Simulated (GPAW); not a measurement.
System: Li, space group Fm-3m (No. 225).

Structure:
```yaml
crystal:
  lattice:
    - [0.00000, 2.20200, 2.20200]
    - [2.20200, 0.00000, 2.20200]
    - [2.20200, 2.20200, 0.00000]
  atoms:
    - { symbol: Li, position: [0.00000, 0.00000, 0.00000] }
```

Computed with GPAW 26.7.0: PAW DFT in plane waves, on a grid or in atomic orbitals, no spin polarisation; energies at scaled volumes of the given cell, shape and fractions fixed, counted from the fit's minimum, third-order Birch-Murnaghan fit. Level: PBE.

- k mesh: 10×10×10
- occupations: Fermi–Dirac
- smearing width: 0.05 eV
- potentials: GPAW PAW data sets (gpaw data 1.2.1)
- wave cutoff: 800 eV
- program settings: basis pw

Describe the result: the energy and pressure against volume. The volume takes the values 20.07, 20.50, 20.93, 21.35, 21.78, 22.21, 22.64 Å³/atom.

A third-order Birch–Murnaghan fit gives V0 = 20.28 Å³/atom, B0 = 14 GPa and B′ = 3.3. The energy rises from 0.09 meV/atom at volume 20.07 Å³/atom to 10.17 meV/atom at 22.64 Å³/atom. The pressure falls from 0.14 GPa at volume 20.07 Å³/atom to −1.28 GPa at 22.64 Å³/atom, and changes sign near 20.28 Å³/atom.

```
volume (Å³/atom)  energy (meV/atom)  pressure (GPa)
           20.07               0.09            0.14
           20.50               0.10           -0.15
           20.93               0.86           -0.42
           21.35               2.30           -0.66
           21.78               4.37           -0.89
           22.21               7.01           -1.09
           22.64              10.17           -1.28
```

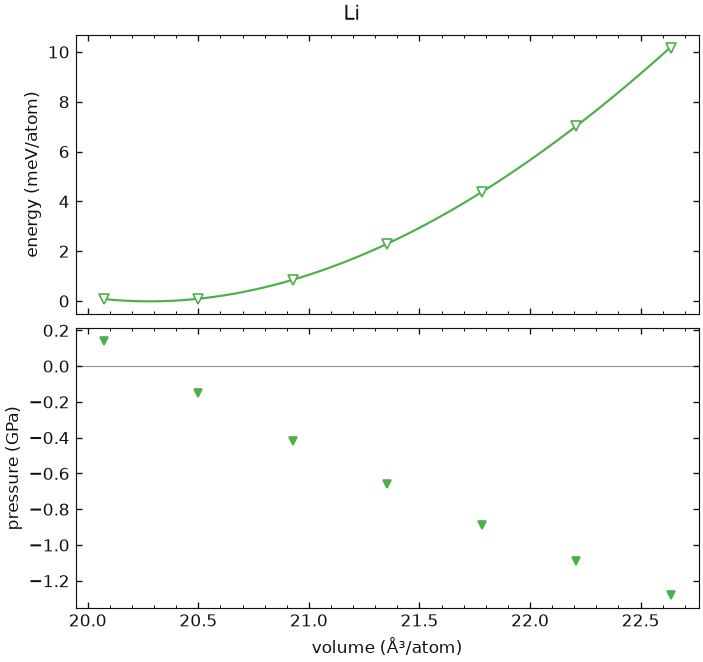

The PBE equation of state behind this needed 36 s of wall time on one thread of Arm Neoverse V1. The host was shared, so the time is rough.
